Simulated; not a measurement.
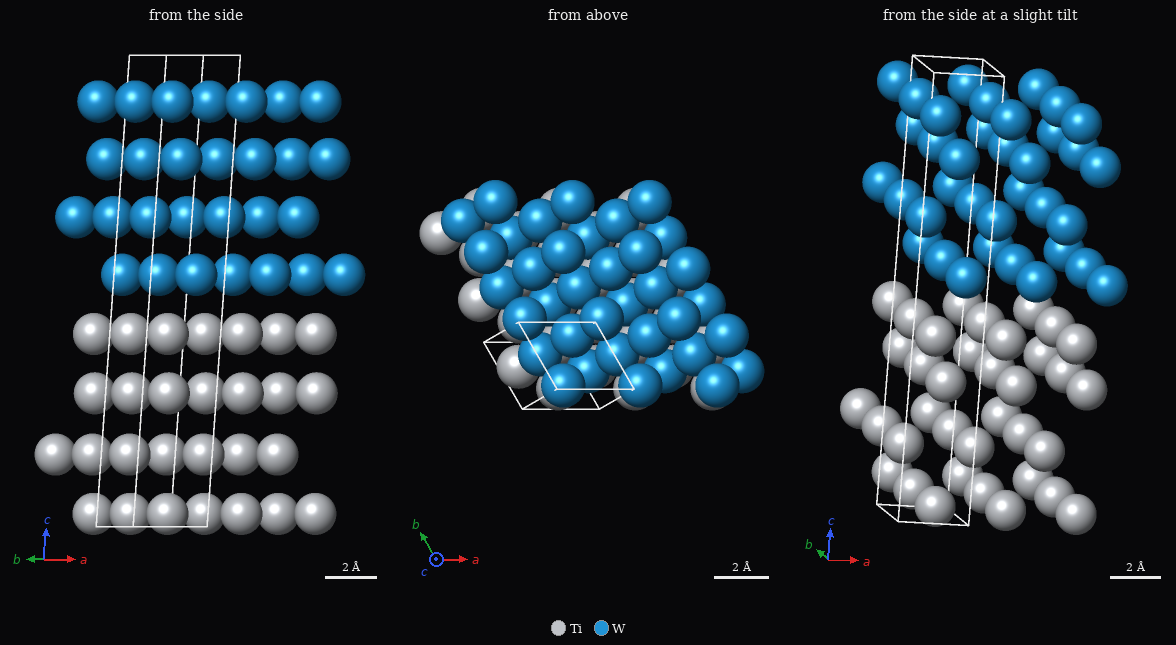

A spheres-only picture of a periodic stack of two materials, seen from the side, from above and from the side at a slight tilt; the box is the simulation cell in a reduced setting, and 3×3 cells are drawn in the plane (a layer on the cell's face shows at both ends).

What is joined to what, and on which faces?

Ti (1 1 1) (Fm-3m, 4 atoms) and W (1 1 1) (Fm-3m, 4 atoms).

Give the in-plane cell and the period of the stack.

The in-plane vectors are 2.91 and 2.91 Å long, those of Ti, to which W is strained; the stack repeats after 18.5 Å.

The atoms and the stacking vector were relaxed with DFT PBE, scalar-relativistic, plane waves, PAW, the in-plane cell held. The two parents, named as they started, are listed structures, not always the stable forms, and thin layers can change their stacking on relaxation.

The PBE cell relaxation behind this (8 atoms in its input) took 4.8 min of wall time on one thread of Intel Xeon Platinum 8375C (Ice Lake), with a peak memory of 0.85 GiB. The host was shared with other jobs. The program was a development build.
